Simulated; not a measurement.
## Liquid aqueous KCl at 298 K (187 atoms): a reference run and its variants

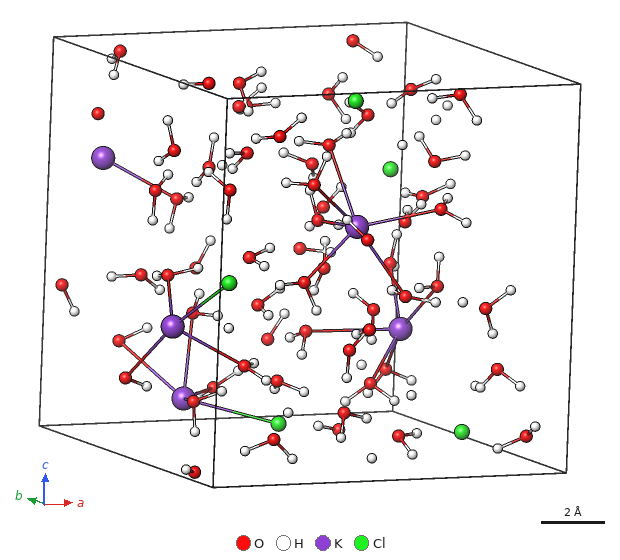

The cell (oxygen red, hydrogen white, potassium purple, chlorine green). Bonds to atoms that aren't drawn are left out. Some periodic images of atoms are drawn too.

Density of this cell: 1.17 g/cm³. The cell holds 187 atoms: 59 O, 118 H, 5 K and 5 Cl. Cell: a = 12.675 Å, b = 12.675 Å, c = 12.675 Å, α = 90.0°, β = 90.0°, γ = 90.0°. 59 H2O, 5 K+, 5 Cl- placed at random, at 1.17 g/cm³; overlaps pushed apart, then 10 ps at 398 K with Joung-Cheatham ions (J. Phys. Chem. B 112, 9020 (2008)); SPC/E water (Berendsen, Grigera and Straatsma, J. Phys. Chem. 91, 6269 (1987)). Snapshot after 20 ps at 298 K and fixed volume. The starting density is a measured one.

Geometry: as built.

Reference run: Kohn-Sham DFT, PBE, PAW (set soft_2), plane waves, cutoff 420 eV, Γ point, fixed occupations.

| Property | Result |
| --- | --- |
| r.m.s. force component | 0.5195 eV/Å |
| pressure | -1.324 GPa |
| gap (highest filled to lowest empty level) | 3.94 eV |
| SCF cycles | 9 |
| time | 21 s on 8 threads of Intel Xeon Platinum 8259CL at 2.50GHz (Skylake/Cascade Lake), shared host |

Variants, in no order:
A. dispersion D4
B. functional r2SCAN (500 eV)
C. k-mesh 2×2×2
D. own harder PAW set (930 eV)

**Question.** Rank the variants by how far their forces lie from the reference's, least first.

C, A, D, B.

| variant | Δ force, r.m.s. (meV/Å) | share of r.m.s. force (%) |
| --- | --- | --- |
| C. k-mesh 2×2×2 | 0.396 | 0.0762 |
| A. dispersion D4 | 4.69 | 0.903 |
| D. own harder PAW set (930 eV) | 12.0 | 2.32 |
| B. functional r2SCAN (500 eV) | 261 | 50.2 |

[Hosts, paths, dates, database ids (printed as entryN), source tags and the programs' standing remarks are cut or masked in the printed files.]
